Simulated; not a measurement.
**Si₂GeH (quartet): correlated methods under varied settings at a displaced geometry (v2)**

What do other methods and options give for Si₂GeH (quartet) at this geometry, and how long do they take?

Method: the settings change from run to run; program: unnamed code, Gaussian basis.

31 further runs of the same task are left out: 19 that didn't finish, 12 set aside as unsound or not needed.

## (1) The system

The geometry is a PBE0/def2-TZVP stationary point (not a proven minimum) with its atoms shifted at random (size 0.100 Å). No spin-orbit coupling is included. The filled d shell of Ge may be among the frozen orbitals whatever the setting's name suggests; the logs give the count.

4 atoms, charge 0, spin multiplicity 4.

Atoms are counted from 1 here; the program's logs count them from 0.

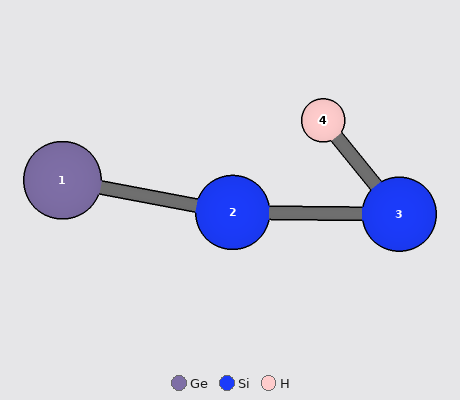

The structure; germanium purple, silicon blue, hydrogen pink; atoms are numbered from 1 in the order of the file.

## (2) NEVPT2(3,4)/6-31G

in.yaml

```yaml
crystal:
  periodic: [false, false, false]
  atoms:
    - {symbol: Ge, position_ang: [0.064589, -0.224460, 2.576720]}
    - {symbol: Si, position_ang: [-0.100314, -0.437299, 0.256115]}
    - {symbol: Si, position_ang: [-0.023656, -0.249727, -1.985556]}
    - {symbol: H, position_ang: [0.059381, 0.911486, -0.847279]}
basis:
  gaussian: {orbitals: 6-31G}
magnetization: {spin_polarized: false, initial_magnetization: 3}
correlation: {method: sc_nevpt2, electrons: outside_noble_gas, active_space: {window: {electrons: 3, orbitals: 4}}}
```

The run is started by

```bash
> dft run in.yaml --threads 1 --pin off --events-out ev --progress --plain --max-ram 2393MiB
```

What it wrote:

```text
Functional definition: HF
  name "HF"
  cite "Fock, Z. Phys. 61, 126 (1930) doi:10.1007/BF01340294"
  parent pbe
  exchange = exact_x
  correlation = 0
562 factors; integrals over basis functions are off by at most 2.1e-4 eV
mean field evaluation 1: about -72196.9210 eV, gradient 6.4e0 eV
mean field evaluation 2: about -72196.9267 eV, gradient 6.4e0 eV
mean field evaluation 4: about -72197.4778 eV, gradient 2.6e0 eV
mean field evaluation 8: about -72197.7334 eV, gradient 7.7e-1 eV
mean field evaluation 16: about -72198.5651 eV, gradient 3.6e-5 eV
mean field evaluation 32: about -72198.5352 eV, gradient 4.8e-1 eV
mean field -72198.56510934 eV, -2653.2483298232 hartree, gradient 1.8e-6 eV, S^2 3.750000; 9 other end points of the search recorded, 0 dependent functions left out
reference -72198.56510934 eV, -2653.2483298232 hartree; 32, 29 occupied and 25, 28 virtual orbitals, 562 factors
state -72198.56510934 eV, -2653.2483298232 hartree
state -72198.56510934 eV, -2653.2483298232 hartree; corrected -72201.80426527 eV, -2653.3673666081 hartree
WARN: 1 active orbitals are nearly empty or full. The corrections depend on them more than the energy does, and are more stable in an active space without them
Total energy: -72201.80426527 eV, -2653.3673666081 hartree
```

Wall time 16 s (1 thread of Intel Xeon at 2.50GHz, shared host).

From the report: 4 determinants; active occupations 1.00, 1.00, 1.00, 0.00. The report marks this result as in doubt.

## (3) CASCI(5,4)/STO-3G

in.yaml, as its differences from that of step 2:

```diff
@@ -8,4 +8,4 @@
 basis:
-  gaussian: {orbitals: 6-31G}
+  gaussian: {orbitals: STO-3G, point_charges: [{charge: 0.50, position_ang: [4.937, -0.151, 0.717]}]}
 magnetization: {spin_polarized: false, initial_magnetization: 3}
-correlation: {method: sc_nevpt2, electrons: outside_noble_gas, active_space: {window: {electrons: 3, orbitals: 4}}}
+correlation: {active_space: {window: {electrons: 5, orbitals: 4}, fixed_orbitals: true}}
```

Same command.

What it wrote:

```text
Functional definition: HF
  name "HF"
  cite "Fock, Z. Phys. 61, 126 (1930) doi:10.1007/BF01340294"
  parent pbe
  exchange = exact_x
  correlation = 0
377 factors; integrals over basis functions are off by at most 1.6e-5 eV
mean field evaluation 1: about -71381.9399 eV, gradient 1.2e1 eV
mean field evaluation 2: about -71381.9607 eV, gradient 1.2e1 eV
mean field evaluation 4: about -71382.9646 eV, gradient 2.7e0 eV
mean field evaluation 8: about -71383.1195 eV, gradient 2.5e-1 eV
mean field evaluation 16: about -71381.9536 eV, gradient 6.5e0 eV
mean field evaluation 32: about -71382.1787 eV, gradient 4.6e0 eV
mean field evaluation 64: about -71383.0520 eV, gradient 1.4e0 eV
mean field -71383.12524032 eV, -2623.2814673616 hartree, gradient 1.9e-6 eV, S^2 3.750000; 11 other end points of the search recorded, 0 dependent functions left out
reference -71383.12524032 eV, -2623.2814673616 hartree; 32, 29 occupied and 5, 8 virtual orbitals, 377 factors
state -71383.12524032 eV, -2623.2814673616 hartree
Total energy: -71383.12524032 eV, -2623.2814673616 hartree
```

It took 4.7 s on 1 thread of Intel Xeon at 2.50GHz, shared host.

From the report: 4 determinants; active occupations 2.00, 1.00, 1.00, 1.00. With so small a space the active step adds no correlation: the energy is the mean field's.

## (4) CCSD on ROHF/cc-pVDZ

in.yaml, as its differences from that of step 3:

```diff
@@ -8,4 +8,5 @@
 basis:
-  gaussian: {orbitals: STO-3G, point_charges: [{charge: 0.50, position_ang: [4.937, -0.151, 0.717]}]}
+  gaussian: {orbitals: cc-pVDZ}
 magnetization: {spin_polarized: false, initial_magnetization: 3}
-correlation: {active_space: {window: {electrons: 5, orbitals: 4}, fixed_orbitals: true}}
+correlation: {method: ccsd, electrons: outside_noble_gas}
+output: {forces: true}
```

The command is unchanged.

What it wrote:

```text
Functional definition: HF
  name "HF"
  cite "Fock, Z. Phys. 61, 126 (1930) doi:10.1007/BF01340294"
  parent pbe
  exchange = exact_x
  correlation = 0
743 factors; integrals over basis functions are off by at most 1.3e-3 eV
mean field evaluation 1: about -72207.4869 eV, gradient 7.5e0 eV
mean field evaluation 2: about -72207.4935 eV, gradient 7.5e0 eV
mean field evaluation 4: about -72208.2340 eV, gradient 3.0e0 eV
mean field evaluation 8: about -72208.7009 eV, gradient 1.4e0 eV
mean field evaluation 16: about -72209.4780 eV, gradient 2.4e-4 eV
mean field evaluation 32: about -72208.4326 eV, gradient 2.1e-1 eV
mean field evaluation 64: about -72209.4673 eV, gradient 6.7e-1 eV
mean field evaluation 96: about -72205.3668 eV, gradient 3.5e0 eV
mean field evaluation 128: about -72207.7612 eV, gradient 4.1e0 eV
mean field evaluation 160: about -72206.3788 eV, gradient 1.2e0 eV
mean field evaluation 192: about -72204.9163 eV, gradient 1.2e0 eV
mean field evaluation 224: about -72209.4780 eV, gradient 1.7e-3 eV
mean field evaluation 256: about -72207.3275 eV, gradient 1.5e-2 eV
mean field evaluation 288: about -72208.4473 eV, gradient 2.3e-6 eV
mean field -72209.47798821 eV, -2653.6493707245 hartree, gradient 1.9e-6 eV, S^2 3.750000; 10 other end points of the search recorded, 0 dependent functions left out
mean field evaluation 320: about -72209.1855 eV, gradient 4.8e-3 eV
mean field evaluation 352: about -72206.7819 eV, gradient 5.5e0 eV
mean field evaluation 384: about -72209.1852 eV, gradient 8.6e-2 eV
determinant -72209.47798821 eV, -2653.6493707245 hartree, with singles and doubles -72216.69191293 eV, -2653.9144775683 hartree
determinant -72208.44730404 eV, -2653.6114937801 hartree, with singles and doubles -72216.24771360 eV, -2653.8981535441 hartree
determinant -72207.35803616 eV, -2653.5714639236 hartree, with singles and doubles -72214.41975682 eV, -2653.8309773714 hartree
determinant -72207.32752271 eV, -2653.5703425753 hartree, with singles and doubles -72214.58656297 eV, -2653.8371073845 hartree
determinant -72206.43077120 eV, -2653.5373875651 hartree, with singles and doubles -72214.16591248 eV, -2653.8216487638 hartree
determinant -72209.47798821 eV, -2653.6493707245 hartree, with singles and doubles -72216.69238708 eV, -2653.9144949929 hartree
determinant -72208.44730404 eV, -2653.6114937801 hartree, with singles and doubles -72216.25117502 eV, -2653.8982807487 hartree
24 core orbitals not correlated: weight in the atoms' cores, before any rotation towards them, 1.000 or more for the frozen orbitals, at most 0.000 for the correlated occupied ones
reference -72209.47798821 eV, -2653.6493707245 hartree; 8, 5 occupied and 36, 39 virtual orbitals, 743 factors
second order -5.99063225 eV of doubles, -0.09950161 eV of singles
cycle   1  -7.21440080 eV  change   -1.9e-6 eV  update   7.7e-6
cycle   2  -7.21440108 eV  change   -2.8e-7 eV  update   6.8e-6
cycle   3  -7.21440067 eV  change    4.0e-7 eV  update   6.3e-6
cycle   4  -7.21439845 eV  change    2.2e-6 eV  update   4.8e-6
cycle   5  -7.21439866 eV  change   -2.0e-7 eV  update   3.5e-6
cycle   6  -7.21440103 eV  change   -2.4e-6 eV  update   2.4e-6
cycle   7  -7.21440112 eV  change   -8.3e-8 eV  update   1.2e-6
cycle   8  -7.21440039 eV  change    7.3e-7 eV  update   7.4e-7
cycle   9  -7.21440014 eV  change    2.4e-7 eV  update   4.2e-7
the calculation of the forces begins
Total energy: -72216.69238835 eV, -2653.9144950396 hartree
Atom 0 at     0.064589    -0.224460     2.576720 Å, force     0.010240     0.069263     0.538735 eV/Å
Atom 1 at    -0.100314    -0.437299     0.256115 Å, force    -0.023900    -0.335289    -0.067397 eV/Å
Atom 2 at    -0.023656    -0.249727    -1.985556 Å, force    -0.049260    -0.287826    -0.616507 eV/Å
Atom 3 at     0.059381     0.911486    -0.847279 Å, force     0.062920     0.553852     0.145169 eV/Å
Dipole moment:    -0.020884    -0.018529    -0.108631 e Å
```

Run time: 80 s. Hardware: 1 thread of Intel Xeon at 2.50GHz, shared host.

From the report: correlation -7.2144 eV; T1 0.029; largest double amplitude 0.07.

## (5) BCCD(T) on ROHF/6-31G

in.yaml, as its differences from that of step 4:

```diff
@@ -8,5 +8,5 @@
 basis:
-  gaussian: {orbitals: cc-pVDZ}
+  gaussian: {orbitals: 6-31G}
 magnetization: {spin_polarized: false, initial_magnetization: 3}
-correlation: {method: ccsd, electrons: outside_noble_gas}
-output: {forces: true}
+correlation: {method: bccd_t, electrons: outside_noble_gas}
+scf: {lower_state_search: full}
```

Same command.

What it wrote:

```text
Functional definition: HF
  name "HF"
  cite "Fock, Z. Phys. 61, 126 (1930) doi:10.1007/BF01340294"
  parent pbe
  exchange = exact_x
  correlation = 0
562 factors; integrals over basis functions are off by at most 2.1e-4 eV
mean field evaluation 1: about -72196.9210 eV, gradient 6.4e0 eV
mean field evaluation 2: about -72196.9267 eV, gradient 6.4e0 eV
mean field evaluation 4: about -72197.4778 eV, gradient 2.6e0 eV
mean field evaluation 8: about -72197.7334 eV, gradient 7.7e-1 eV
mean field evaluation 16: about -72198.5651 eV, gradient 3.6e-5 eV
mean field evaluation 32: about -72197.7647 eV, gradient 2.5e-1 eV
mean field evaluation 64: about -72197.8327 eV, gradient 2.5e-3 eV
mean field evaluation 96: about -72197.0558 eV, gradient 2.4e0 eV
mean field evaluation 128: about -72139.1844 eV, gradient 1.1e2 eV
mean field evaluation 160: about -72161.7504 eV, gradient 5.0e1 eV
mean field evaluation 192: about -72198.5651 eV, gradient 1.3e-6 eV
mean field evaluation 224: about -72194.8490 eV, gradient 1.4e1 eV
mean field evaluation 256: about -72197.4839 eV, gradient 3.2e-1 eV
mean field evaluation 288: about -72196.8561 eV, gradient 1.7e-2 eV
mean field evaluation 320: about -72196.7642 eV, gradient 1.4e-2 eV
mean field evaluation 352: about -72195.9293 eV, gradient 1.1e0 eV
mean field evaluation 384: about -72195.0560 eV, gradient 8.9e-2 eV
mean field evaluation 416: about -72197.8441 eV, gradient 1.2e0 eV
mean field -72198.56510934 eV, -2653.2483298232 hartree, gradient 1.8e-6 eV, S^2 3.750000; 23 other end points of the search recorded, 0 dependent functions left out
mean field evaluation 448: about -72198.5022 eV, gradient 1.9e-1 eV
mean field evaluation 480: about -72198.6524 eV, gradient 1.9e-2 eV
mean field evaluation 512: about -72198.1384 eV, gradient 2.6e0 eV
determinant -72198.56510934 eV, -2653.2483298232 hartree, with singles and doubles -72202.64435699 eV, -2653.3982394093 hartree
determinant -72197.83266625 eV, -2653.2214130362 hartree, with singles and doubles -72202.53167062 eV, -2653.3940982615 hartree
determinant -72197.82010753 eV, -2653.2209515114 hartree, with singles and doubles -72202.54061140 eV, -2653.3944268290 hartree
determinant -72197.77934300 eV, -2653.2194534429 hartree, with singles and doubles -72202.53624940 eV, -2653.3942665286 hartree
determinant -72197.47141518 eV, -2653.2081373040 hartree, with singles and doubles -72202.54068112 eV, -2653.3944293912 hartree
determinant -72196.85608752 eV, -2653.1855244295 hartree, with singles and doubles -72200.48192552 eV, -2653.3187715184 hartree
determinant -72196.76442064 eV, -2653.1821557339 hartree, with singles and doubles -72200.73709738 eV, -2653.3281489115 hartree
determinant -72196.25669210 eV, -2653.1634970544 hartree, with singles and doubles -72200.86497909 eV, -2653.3328484774 hartree
determinant -72195.86138348 eV, -2653.1489697304 hartree, with singles and doubles -72200.37606058 eV, -2653.3148810536 hartree
determinant -72198.56510934 eV, -2653.2483298232 hartree, with singles and doubles -72202.64484715 eV, -2653.3982574222 hartree
determinant -72197.83266625 eV, -2653.2214130362 hartree, with singles and doubles -72202.54332027 eV, -2653.3945263782 hartree
determinant -72197.82010753 eV, -2653.2209515114 hartree, with singles and doubles -72202.54948164 eV, -2653.3947528045 hartree
determinant -72197.77934300 eV, -2653.2194534429 hartree, with singles and doubles -72202.54778751 eV, -2653.3946905464 hartree
determinant -72197.47141518 eV, -2653.2081373040 hartree, with singles and doubles -72202.54377139 eV, -2653.3945429565 hartree
mean field evaluation 544: about -72198.5651 eV, gradient 1.1e-6 eV
24 core orbitals not correlated: weight in the atoms' cores, before any rotation towards them, 0.999 or more for the frozen orbitals, at most 0.000 for the correlated occupied ones
reference -72198.56510934 eV, -2653.2483298232 hartree; 8, 5 occupied and 25, 28 virtual orbitals, 562 factors
second order -3.19554308 eV of doubles, -0.04819202 eV of singles
cycle   1  -4.06759109 eV  change    1.2e-2 eV  update   1.5e-2
cycle   2  -4.06729319 eV  change    3.0e-4 eV  update   5.0e-3
cycle   3  -4.06469195 eV  change    2.6e-3 eV  update   3.5e-3
cycle   4  -4.06478589 eV  change   -9.4e-5 eV  update   2.2e-3
cycle   5  -4.06517709 eV  change   -3.9e-4 eV  update   1.0e-3
cycle   6  -4.06517435 eV  change    2.7e-6 eV  update   4.8e-4
cycle   7  -4.06508009 eV  change    9.4e-5 eV  update   3.0e-4
cycle   8  -4.06507088 eV  change    9.2e-6 eV  update   2.4e-4
cycle   9  -4.06510061 eV  change   -3.0e-5 eV  update   2.2e-4
cycle  10  -4.06511263 eV  change   -1.2e-5 eV  update   2.2e-4
cycle  11  -4.06514927 eV  change   -3.7e-5 eV  update   2.0e-4
cycle  12  -4.06519553 eV  change   -4.6e-5 eV  update   1.9e-4
cycle  13  -4.06527550 eV  change   -8.0e-5 eV  update   1.5e-4
cycle  14  -4.06533841 eV  change   -6.3e-5 eV  update   1.1e-4
cycle  15  -4.06533799 eV  change    4.1e-7 eV  update   7.5e-5
cycle  16  -4.06534437 eV  change   -6.4e-6 eV  update   4.6e-5
cycle  17  -4.06534743 eV  change   -3.1e-6 eV  update   2.5e-5
cycle  18  -4.06535060 eV  change   -3.2e-6 eV  update   1.2e-5
perturbative correction -0.18823350 eV, -0.0069174535 hartree
Total energy: -72202.81869344 eV, -2653.4046461557 hartree
```

Run time: 93 s. Hardware: 1 thread of Intel Xeon at 2.50GHz, shared host.

From the report: correlation -4.2536 eV; largest double amplitude 0.08.

## (6) The runs in one table

 † marks a result that the program doubts.

```
                                    level         correlated  functions  energy (eV)   time
                      NEVPT2(3,4)/6-31G †  outside noble gas         57  -72201.8043   16 s
CASCI(5,4)/STO-3G (beside a point charge)                            37  -71383.1252  4.7 s
                     CCSD on ROHF/cc-pVDZ  outside noble gas         68  -72216.6924   80 s
                    BCCD(T) on ROHF/6-31G  outside noble gas         57  -72202.8187   93 s
```

## (7) Outcome

| quantity | value |
| --- | --- |
| runs | 4 |
| quickest | CASCI(5,4)/STO-3G (beside a point charge), 4.7 s |
| slowest | BCCD(T) on ROHF/6-31G, 93 s |

Total energies in different bases, with other cores or another treatment of relativity can't be set against each other. BCCD(T) on ROHF/6-31G took 20 times as long as CASCI(5,4)/STO-3G (beside a point charge); the jobs differ in more than the method.
